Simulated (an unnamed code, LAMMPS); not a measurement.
# Liquid aqueous FeCl2 at 298 K (168 atoms) in motion

Aim: follow liquid aqueous FeCl2 at 298 K (168 atoms) for a short time with forces from DFT, then look at structure and electrons in the last frame.

Program: the unnamed code. Level of theory: Kohn-Sham DFT, RPBE, PAW (set soft_2), plane waves. Results are calculated unless marked as measured.

Measured values to set the calculation against. In situ Fe K-edge EXAFS of FeCl2 aqueous solutions, fitted with a FEFF6 model of the first Fe coordination shell; the same distance was found at all concentrations (1–4 mol/L) and temperatures (25–80 °C) (“Structure and Population of Complex Ionic Species in FeCl2 Aqueous Solution by X-ray Absorption Spectroscopy”, 2022, PMC8839570): nearest Fe–O distance 2.095 Å at 298 K; nearest Fe–Cl distance 2.33 Å at 298 K; number of O about Fe 5 at 298 K; number of Cl about Fe 1 at 298 K.

## (1) Starting point

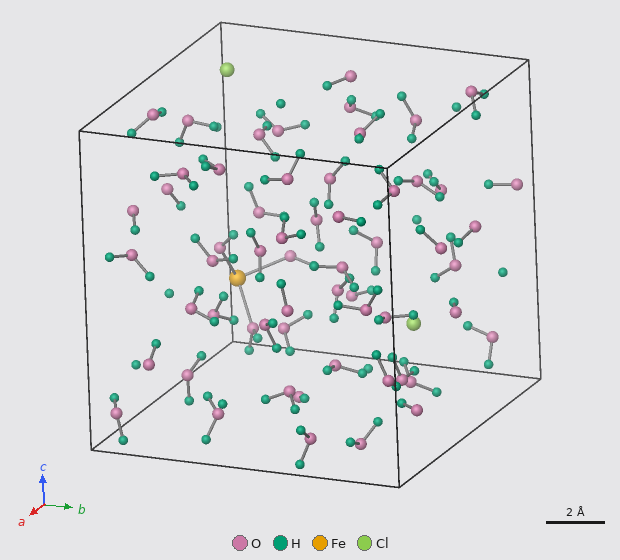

The cell as given, slightly off an axis (oxygen pink, hydrogen teal, iron orange, chlorine green). Bonds to atoms that aren't drawn are left out. Some periodic images of atoms are drawn too.

The cell holds 168 atoms: 55 O, 110 H, 1 Fe and 2 Cl. Its edges and angles: a = 11.886 Å, b = 11.886 Å, c = 11.886 Å, α = 90.0°, β = 90.0°, γ = 90.0°. 55 H2O, 1 Fe2+, 2 Cl- placed at random, at 1.1 g/cm³; overlaps pushed apart, then 10 ps at 398 K with divalent ions of Li, Roberts, Chakravorty and Merz (J. Chem. Theory Comput. 9, 2733 (2013)); Joung-Cheatham ions (J. Phys. Chem. B 112, 9020 (2008)); SPC/E water (Berendsen, Grigera and Straatsma, J. Phys. Chem. 91, 6269 (1987)). Snapshot after 20 ps at 298 K and fixed volume.

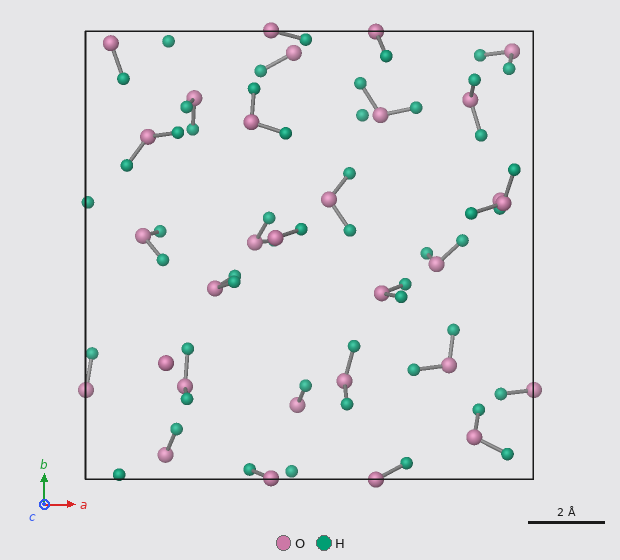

A slice 6 Å thick through the middle of the cell. Bonds to atoms that aren't drawn are left out.

What the set-up can't give: The network of contacts between molecules at the start is that of the classical potential that made the cell. The functional has no dispersion term, which matters for the binding between molecules or layers. The density was typed from a rule of thumb and may lie off the real one at this temperature. Without a Hubbard term or exact exchange, open shells on Fe are likely too delocalised. Only the Γ point is sampled, in a cell whose shortest periodic width is 12 Å.

## (2) How the cell was made

A classical potential supplies the starting structure, since it reaches far longer times than DFT.

This step: classical MD, divalent ions of Li, Roberts, Chakravorty and Merz (J. Chem. Theory Comput. 9, 2733 (2013)); Joung-Cheatham ions (J. Phys. Chem. B 112, 9020 (2008)); SPC/E water (Berendsen, Grigera and Straatsma, J. Phys. Chem. 91, 6269 (1987)) (LAMMPS 22 Jul 2025 - Update 4).

The input, in.lmp:

```
# liquid aqueous FeCl2
units real
atom_style full
boundary p p p
bond_style harmonic
angle_style harmonic
dihedral_style opls
improper_style harmonic
special_bonds lj 0 0 0.5 coul 0 0 0.75
read_data data.lmp
neigh_modify delay 0 every 1 check yes one 4000
comm_modify cutoff 12.0
timestep 0.5
thermo_style custom step time temp pe press density
thermo_modify norm yes
# push overlapping molecules apart
pair_style soft 2.6
pair_coeff * * 0.0
variable a equal ramp(1,60)
fix ad all adapt 1 pair soft a * * v_a
velocity all create 398 711784 mom yes dist gaussian
fix lim all nve/limit 0.03
fix lan all langevin 398 398 50 711785 zero yes
thermo 1000
run 3000 post no
unfix ad
pair_style lj/cut/coul/long 9.0
pair_modify mix arithmetic tail yes
pair_coeff 1 1 0.1553 3.1660   # O
pair_coeff 2 2 0.0000 1.0000   # H
pair_coeff 3 3 0.0095 2.4126   # Fe
pair_coeff 4 4 0.0128 4.8305   # Cl
kspace_style pppm 1.0e-4
thermo 100
# [... 17 lines left out ...]
compute msd all msd com yes
thermo 5000
fix md all nvt temp 298 298 100
run 20000 post no
print "== T298: mean square displacement over the hold $(c_msd[4]:%.2f) A^2"
unfix md
uncompute msd
write_dump all custom T298.dump id type xs ys zs modify sort id
```

On the command line:

```console
$ lmp -in in.lmp -log none -nocite
```

Numbers of over 12 decimals in the logs are rounded to 6 here.

What it wrote:

```text
LAMMPS (22 Jul 2025 - Update 4)
Reading data file ...
  orthogonal box = (0 0 0) to (11.8865 11.8865 11.8865)
  168 atoms
  orthogonal box = (0 0 0) to (11.8865 11.8865 11.8865)
  110 bonds
  55 angles
   Step          Time           Temp          PotEng         Press         Density
         0   0              398            0.24254918     9680.1534      1.1049988
      1000   500            394.62189      0.87744604     37865.551      1.1049988
      2000   1000           380.41129      0.84779701     37900.777      1.1049988
      3000   1500           385.98054      0.82375149     53502.299      1.1049988
PPPM initialization ...
  G vector (1/distance) = 0.30777292
  grid = 8 8 8
  estimated relative force accuracy = 5.3911169e-05
   Step          Time           Temp          PotEng         Press         Density
      3000   1500           385.98054      0.42800173     60186.714      1.1049988
      3100   1550           385.98054     -7.4809395     -3590.4161      1.1049988
      3200   1600           385.98054     -7.7717493     -3354.7311      1.1049988
      3300   1650           385.98054     -7.9733033      363.50538      1.1049988
Minimization stats:
  Stopping criterion = max iterations
  Energy initial, next-to-last, final =
     0.428001728993443  -7.97088398419196  -7.97330325492243
  Force two-norm initial, final = 881.98236 16.867191
  Iterations, force evaluations = 300 581
   Step          Time           Temp          PotEng         Press         Density
         0   0              398           -7.9733033      526.36245      1.1049988
      1000   500            402.12551     -6.9361476     -11560.107      1.1049988
      2000   1000           369.45712     -6.7576258      297.17628      1.1049988
   Step          Time           Temp          PotEng         Press         Density
      2000   1000           550.88696     -7.371968      -8488.9646      1.1049988
[... 5 lines left out ...]
   Step          Time           Temp          PotEng         Press         Density
[... 4 lines left out ...]
   Step          Time           Temp          PotEng         Press         Density
[... 2 lines left out ...]
     25000   24000          304.67134     -7.4509814     -923.8104       1.1049988
     30000   29000          288.53659     -7.2827964      467.89792      1.1049988
     35000   34000          282.62854     -7.3614852      206.10322      1.1049988
     37000   36000          300.93558     -7.4494097      1437.4268      1.1049988
== T298: mean square displacement over the hold 21.61 A^2
```

The input also reads data.lmp (atoms, bonds and types; not printed here).

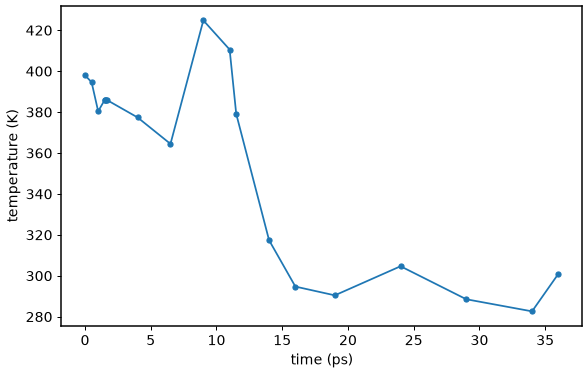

Temperature against time.

## (3) Single point at the start

A single point comes first, to see the forces before anything moves.

The input, input.yaml:

```yaml
crystal:
  lattice:
    - [11.8865, 0.0, 0.0]
    - [0.0, 11.8865, 0.0]
    - [0.0, 0.0, 11.8865]
  atoms:
    - { symbol: O, position: [0.93317, 0.61613, 0.7137] }
    - { symbol: H, position: [0.95758, 0.69107, 0.74312] }
    - { symbol: H, position: [0.86131, 0.59338, 0.75106] }
    - { symbol: O, position: [0.24308, 0.85069, 0.42111] }
    - { symbol: H, position: [0.2258, 0.83097, 0.50105] }
    - { symbol: H, position: [0.23964, 0.78126, 0.37372] }
    - { symbol: O, position: [0.47327, 0.16558, 0.2637] }
    - { symbol: H, position: [0.4915, 0.20885, 0.33351] }
    - { symbol: H, position: [0.4044, 0.19795, 0.22783] }
    - { symbol: O, position: [0.91358, 0.2927, 0.87126] }
    - { symbol: H, position: [0.97124, 0.35294, 0.86012] }
    - { symbol: H, position: [0.95067, 0.2173, 0.86724] }
    - { symbol: O, position: [0.42673, 0.08385, 0.84705] }
    - { symbol: H, position: [0.42651, 0.16757, 0.83878] }
    - { symbol: H, position: [0.41589, 0.0482, 0.77162] }
    - { symbol: O, position: [0.6371, 0.07062, 0.93603] }
    - { symbol: H, position: [0.68418, 0.02061, 0.88745] }
    - { symbol: H, position: [0.55602, 0.0613, 0.91561] }
    - { symbol: O, position: [0.30933, 0.31491, 0.18322] }
    - { symbol: H, position: [0.36359, 0.35807, 0.13557] }
    - { symbol: H, position: [0.25041, 0.3671, 0.21292] }
    - { symbol: O, position: [0.69572, 0.3077, 0.81211] }
    - { symbol: H, position: [0.65307, 0.23575, 0.82112] }
    - { symbol: H, position: [0.77204, 0.29958, 0.84657] }
    - { symbol: O, position: [0.95185, 0.06396, 0.10662] }
    - { symbol: H, position: [0.87983, 0.02506, 0.12604] }
    - { symbol: H, position: [0.95223, 0.083, 0.02467] }
    - { symbol: O, position: [0.64855, 0.99914, 0.63015] }
    - { symbol: H, position: [0.67169, 0.9447, 0.68997] }
    - { symbol: H, position: [0.71692, 0.03587, 0.59769] }
    - { symbol: O, position: [0.65879, 0.81272, 0.39474] }
    - { symbol: H, position: [0.73838, 0.82944, 0.41626] }
    [... 130 atom lines left out ...]
    - { symbol: O, position: [0.28927, 0.42586, 0.52956] }
    - { symbol: H, position: [0.33363, 0.45365, 0.46369] }
    - { symbol: H, position: [0.33214, 0.44055, 0.60044] }
    - { symbol: Fe, position: [0.07819, 0.06035, 0.23226], spin: 4.0 }
    - { symbol: Cl, position: [0.07673, 0.05133, 0.88373] }
    - { symbol: Cl, position: [0.15743, 0.66682, 0.18844] }
magnetization:
  spin_polarized: true
kpoints:
  mp_grid: { grid: [1, 1, 1] }
hamiltonian:
  xc: rpbe
scf:
  occupations: { method: fermi_dirac, width: 0.05 }
  lower_state_search: "off"
output:
  forces: true
```

On the command line:

```console
$ dft run input.yaml --threads 8 --pin off --max-ram 15872MiB --backend cpu --events-out ev --progress --plain --runs-dir out
```

What it wrote:

```text
Engine: dft, aarch64-unknown-linux-gnu
Pseudopotentials: kind: paw
Pseudopotential: O, paw, valence charge 6, recommended cutoff 420 eV (normal), O.paw
Pseudopotential: H, paw, valence charge 1, recommended cutoff 420 eV (normal), H.paw
Pseudopotential: Fe, paw, valence charge 16, recommended cutoff 420 eV (normal), Fe.paw
Pseudopotential: Cl, paw, valence charge 7, recommended cutoff 420 eV (normal), Cl.paw
[... 5 lines on functional and potentials left out ...]
Crystal: 168 atoms, lattice volume = 1679.430 Å³
Basis set: ecut = 420 eV, 32795 PW (Γ), exchange–correlation on 160×160×160 points (8 copies of the dense FFT grid, shifted against one another)
Bands: 405, of which v1, the nominal top of the filled ones, is band 235 counted from 1 (234 counted from 0)
Symmetry: 1 space group operations
Space group: P1 (ITA 1), of the structure as read, at distance tolerance 1.2e-4 Å
Magnetic group: BNS 1.1 (UNI 1), of the structure as read, at distance tolerance 1.2e-4 Å
k-points: 1
[... 12 lines on functional and potentials left out ...]
Starting moments: Σ|m| = 4 μB on 1 of 168 sites
Initial wavefunctions: pseudopotential atomic-orbital guess
Functional: x = rpbe, c = pbe(β = 0.066725)
SCF iter   1: F=—  HF=-39842.893152 eV  |F-HF|=—  |Δ(HF+E_count)|=         —  Δρ=1.11e-1 (↑6.08e-2 ↓1.11e-1)  dr2=5.80e2  dr2_m=1.99e1  M=0.006 μB ∫|m|=0.359 μB  β_m=0.30  ethr=3.10e-3  ⟨swp⟩=6.0  Hψ=3951  notcnv=0  defer=200
preconditioner: auto → Resta (q_TF=auto, 2.207 Å⁻¹)  ε∞=2.0  [insulator: Δε(μ)=0.254 eV  Ē_g=18.990 eV  σ=0.050 eV  W_gap=0.85  n_scr=304 (ndim 8)  ℏωp=19.2 eV  f_vac=0.147  D(μ)=7.86/eV (n_scr^D=26)  ε∞_Penn≈2.0]
spin=Collinear: Resta preconditioning applied to the charge; magnetization (m = ρ↑ − ρ↓) channel mixes plain (no charge-response kernel on spin).
SCF iter   2: F=—  HF=-39778.488346 eV  |F-HF|=—  |Δ(HF+E_count)|=    6.44e1  Δρ=1.07e-1 (↑1.07e-1 ↓4.30e-2)  dr2=4.88e2  dr2_m=1.98e1  M=0.016 μB ∫|m|=0.275 μB  β_m=0.30  ethr=3.10e-3  ⟨swp⟩=5.5  Hψ=1945  notcnv=0  defer=318
Mixer restart at iter 2: flushing history
spin-set hold released at iteration 2 (the charge has settled, or the pull on large starting moments outlasts its swing): the magnetisation degrees of freedom join the quasi-Newton model from the next iteration; the mixer history was flushed
SCF iter   3: F=—  HF=-39820.476206 eV  |F-HF|=—  |Δ(HF+E_count)|=    4.20e1  Δρ=9.31e-2 (↑4.67e-2 ↓9.31e-2)  dr2=4.37e2  dr2_m=9.58e0  M=-0.000 μB ∫|m|=0.209 μB  β_m=0.24  ethr=3.10e-3  ⟨swp⟩=3.5  Hψ=1945  notcnv=0  defer=304
SCF iter   4: F=—  HF=-39746.359433 eV  |F-HF|=—  |Δ(HF+E_count)|=    7.41e1  Δρ=3.72e-2 (↑2.63e-2 ↓3.72e-2)  dr2=9.77e1  dr2_m=9.77e-1  M=2.021 μB ∫|m|=2.078 μB  β_m=0.38  ethr=3.10e-3  ⟨swp⟩=3.0  Hψ=1578  notcnv=0  defer=322
SCF iter   5: F=—  HF=-39745.661154 eV  |F-HF|=—  |Δ(HF+E_count)|=   6.98e-1  Δρ=4.03e-2 (↑2.27e-2 ↓4.03e-2)  dr2=6.70e1  dr2_m=2.55e0  M=3.999 μB ∫|m|=4.068 μB  β_m=0.35  ethr=3.10e-3  ⟨swp⟩=3.5  Hψ=1433  notcnv=0  defer=324
SCF iter   6: F=—  HF=-39740.805160 eV  |F-HF|=—  |Δ(HF+E_count)|=    4.86e0  Δρ=1.72e-2 (↑1.25e-2 ↓1.72e-2)  dr2=4.55e0  dr2_m=2.00e0  M=4.007 μB ∫|m|=4.052 μB  β_m=0.67  ethr=3.10e-3  ⟨swp⟩=4.0  Hψ=1446  notcnv=0  defer=313
SCF iter   7: F=—  HF=-39741.194606 eV  |F-HF|=—  |Δ(HF+E_count)|=   3.89e-1  Δρ=2.46e-2 (↑5.99e-3 ↓2.46e-2)  dr2=1.33e1  dr2_m=2.71e0  M=5.003 μB ∫|m|=5.036 μB  β_m=0.65  ethr=9.69e-4  ⟨swp⟩=2.0  Hψ=1302  notcnv=0  defer=324  recentre
SCF iter   8: F=—  HF=-39741.574763 eV  |F-HF|=—  |Δ(HF+E_count)|=   3.80e-1  Δρ=9.50e-3 (↑7.99e-3 ↓9.50e-3)  dr2=3.66e0  dr2_m=1.46e-1  M=4.000 μB ∫|m|=4.047 μB  β_m=0.56  ethr=9.69e-4  ⟨swp⟩=2.0  Hψ=1406  notcnv=0  defer=322
SCF iter   9: F=—  HF=-39740.996940 eV  |F-HF|=—  |Δ(HF+E_count)|=   5.78e-1  Δρ=8.05e-3 (↑4.49e-3 ↓8.05e-3)  dr2=1.59e0  dr2_m=2.45e-1  M=4.000 μB ∫|m|=4.065 μB  β_m=0.78  ethr=7.79e-4  ⟨swp⟩=2.0  Hψ=1416  notcnv=0  defer=322
[...]
SCF iter  17: F=—  HF=-39740.579416 eV  |F-HF|=—  |Δ(HF+E_count)|=   6.44e-5  Δρ=1.27e-4 (↑4.68e-5 ↓1.27e-4)  dr2=1.72e-4  dr2_m=5.64e-5  M=4.035 μB ∫|m|=4.100 μB  β_m=0.88  ethr=4.82e-8  ⟨swp⟩=3.0  Hψ=1198  notcnv=0  defer=322
SCF iter  18: F=—  HF=-39740.579577 eV  |F-HF|=—  |Δ(HF+E_count)|=   1.62e-4  Δρ=8.96e-5 (↑3.73e-5 ↓8.96e-5)  dr2=1.03e-4  dr2_m=2.82e-5  M=4.033 μB ∫|m|=4.098 μB  β_m=0.81  ethr=3.65e-8  ⟨swp⟩=3.0  Hψ=1312  notcnv=0  defer=322
SCF iter  19: F=—  HF=-39740.579655 eV  |F-HF|=—  |Δ(HF+E_count)|=   7.75e-5  Δρ=5.52e-5 (↑2.54e-5 ↓5.52e-5)  dr2=5.33e-5  dr2_m=8.26e-6  M=4.033 μB ∫|m|=4.097 μB  β_m=0.73  ethr=2.18e-8  ⟨swp⟩=3.0  Hψ=1429  notcnv=0  defer=322
SCF iter  20: F=—  HF=-39740.579582 eV  |F-HF|=—  |Δ(HF+E_count)|=   7.32e-5  Δρ=4.17e-5 (↑5.87e-6 ↓4.17e-5)  dr2=1.33e-5  dr2_m=6.44e-6  M=4.034 μB ∫|m|=4.099 μB  β_m=0.87  ethr=1.13e-8  ⟨swp⟩=3.0  Hψ=1242  notcnv=0  defer=322
SCF iter  21: F=—  HF=-39740.579590 eV  |F-HF|=—  |Δ(HF+E_count)|=   8.60e-6  Δρ=2.44e-5 (↑1.30e-5 ↓2.44e-5)  dr2=1.35e-5  dr2_m=1.38e-6  M=4.034 μB ∫|m|=4.099 μB  β_m=0.79  ethr=2.83e-9  ⟨swp⟩=3.0  Hψ=965  notcnv=0  defer=322
SCF iter  22: F=—  HF=-39740.579591 eV  |F-HF|=—  |Δ(HF+E_count)|=   6.42e-7  Δρ=2.11e-5 (↑4.69e-6 ↓2.11e-5)  dr2=5.59e-6  dr2_m=1.52e-6  M=4.033 μB ∫|m|=4.098 μB  β_m=0.89  ethr=2.83e-9  ⟨swp⟩=3.0  Hψ=1080  notcnv=0  defer=322
SCF iter  23: F=—  HF=-39740.579592 eV  |F-HF|=—  |Δ(HF+E_count)|=   1.36e-6  Δρ=1.28e-5 (↑7.86e-6 ↓1.28e-5)  dr2=4.05e-6  dr2_m=3.68e-7  M=4.033 μB ∫|m|=4.098 μB  β_m=0.79  ethr=1.19e-9  ⟨swp⟩=3.0  Hψ=1065  notcnv=0  defer=322
SCF iter  24: F=—  HF=-39740.579592 eV  |F-HF|=—  |Δ(HF+E_count)|=   4.41e-8  Δρ=9.93e-6 (↑4.87e-6 ↓9.93e-6)  dr2=2.75e-6  dr2_m=2.29e-7  M=4.034 μB ∫|m|=4.098 μB  β_m=0.68  ethr=8.61e-10  ⟨swp⟩=2.5  Hψ=961  notcnv=0  defer=322
SCF iter  25: F=—  HF=-39740.579592 eV  |F-HF|=—  |Δ(HF+E_count)|=   1.94e-9  Δρ=4.03e-6 (↑2.64e-6 ↓4.03e-6)  dr2=4.54e-7  dr2_m=3.27e-8  M=4.034 μB ∫|m|=4.098 μB  β_m=0.62  ethr=5.86e-10  ⟨swp⟩=2.0  Hψ=960  notcnv=0  defer=322
SCF iter  26: F=-39740.579592 eV  HF=-39740.579592 eV  |F-HF|=6.84e-8  |Δ(HF+E_count)|=   2.15e-8  Δρ=1.65e-6 (↑8.56e-7 ↓1.65e-6)  dr2=8.11e-8  dr2_m=6.25e-9  M=4.034 μB ∫|m|=4.098 μB  ethr=2.13e-11  ⟨swp⟩=2.5  Hψ=2249  notcnv=0
SCF 1 converged in 26 iterations: F = -39740.579592 eV  dr2 = 8.11e-8
  greatest PAW one-centre occupation: 1.005 electrons in one spin orbital (limit 2), on the Fe atom at site 165 (counted from 0), in its partial waves of l = 1
SCF converged after 26 iterations
Magnetization: 4.0337 μB (237.0168 up, 232.9832 down)
Absolute magnetization: 4.0982 μB (∫|ρ↑−ρ↓|, with the PAW one-centre terms)
Spin contamination: 0.0237 ħ² per cell (⟨S²⟩ above its minimum at these occupations)
Per-site moments (μB) at R_I (Å): [(-2.208580947929911e-6, 0.412485), (-1.1498826012080799e-6, 0.412491), (-1.230241750007651e-6, 0.412485), (0.000238314, 0.412505), (1.429292270250813e-5, [...]
Free energy (F): -39740.579592 eV
Harris-Foulkes:  -39740.579592 eV  (|F-HF|=6.84e-8)
Internal energy: -39740.563798 eV  (E = F + TS)
E sigma→0 (E₀):  -39740.571695 eV
Entropy (-TS):   -0.015794 eV (-0.094 meV/atom)
Fermi energy:    2.253626 eV
--- Per-component energies (eV) ---
  E_band       = -4660.385957
  E_kinetic    = 11812.200671
  E_local      = -41183.762590  (includes V_loc(G=0)·N_el)
  E_nonlocal   = 3070.850738
  E_hartree    = 15389.788801
  E_xc         = -5366.205951
  E_vxc        = -6800.323022  (∫ρ·V_xc dr)
  E_paw        = -11559.595348  (= ΣΔE_a)
  E_vpaw       = -2338.962816  (= ΣTr[D̂ρ^β])
  E_aug_tail   = 0.008471  (compensation charges beyond the density's cutoff)
  E_ewald      = -11902.567048
  E_core_change = -1.281543  (= ΣΔE_core)
  E_smearing   = -0.015794  (= −TS)
  E_closure    = 0.000000  (closes the sum)
  Σ components = -39740.579592   (vs F -39740.579592, Δ=0.00e0)
--- Forces (eV/Å), atoms counted from 1 ---
  atom   1  O      0.21374269    -0.13391212     0.26728547
  atom   2  H     -0.99062070    -0.53186052    -0.15719080
  atom   3  H      0.21799180     0.57133388     0.10307658
  atom   4  O      0.27738990    -0.87678207     0.12430474
  atom   5  H      0.00843446    -0.50707645    -1.48412645
  atom   6  H     -0.24616726     0.77170124     1.03632695
  atom   7  O     -0.25847974     0.41506723    -0.06940112
  atom   8  H     -0.42672986    -0.53394621    -0.61399309
  atom   9  H      0.74950444     0.09165889     0.92536528
  atom  10  O      0.32651547    -0.85880641     0.41829462
  atom  11  H     -0.02484792    -0.50426376     0.01363024
  atom  12  H     -0.24123389     1.13014831    -0.09336184
  atom  13  O     -0.38287792    -0.74631868    -0.23367415
  atom  14  H      0.03793158    -0.58292419    -0.39109426
[...]
atom 167  Cl    -0.08757332     0.20011059    -0.41952273
  atom 168  Cl    -0.17822222    -0.48214891     0.17628227
  max |Σ_I F_I| component: 2.32e-5 eV/Å
```

The job ended after 35 s (8 threads of Arm Neoverse V2, shared host; peak memory 3.6 GiB).

In the SCF lines HF is the Harris–Foulkes energy and dr2 the Hartree energy of the density residual, in eV; the loop may stop once dr2 is under the threshold and the program's other checks hold. Hψ counts applications of the Hamiltonian.

Read from the output:

```yaml
free_energy: -39740.5796 eV
free_energy_per_atom: -236.5511 eV/atom
scf_cycles: 26
r_m_s_force_component: 0.5614 eV/Å
longest_force: 1.958 eV/Å
fermi_energy: 2.254 eV
total_moment: 4.034 μB
absolute_moment: 4.098 μB
```

The r.m.s. force component of 0.56 eV/Å sets the starting point.

Neighbours are counted within 1.21 Å (H-O), 2.58 Å (O-Fe).

Length of the force by element and coordination:

| element | coordination | atoms | mean length of the force (eV/Å) | spread | least | most |
| --- | --- | --- | --- | --- | --- | --- |
| Cl | all | 2 | 0.508 | 0.0352 | 0.473 | 0.543 |
| Fe | all | 1 | 1.17 | 0 | 1.17 | 1.17 |
| H | all | 110 | 0.991 | 0.309 | 0.277 | 1.62 |
| O | all | 55 | 0.747 | 0.375 | 0.131 | 1.96 |
| O | 2 | 49 | 0.660 | 0.264 | 0.131 | 1.18 |
| O | 3 | 6 | 1.46 | 0.385 | 0.74 | 1.96 |

[end of part 1 of 3]

[Logs are printed without paths, hosts, clocks, repeated set-up lines and the standing remarks that a program may print on its own settings, such as how far it seeks lower states.]

[Hosts, paths, dates, database ids (printed as entryN), source tags and the programs' standing remarks are cut or masked in the printed files.]
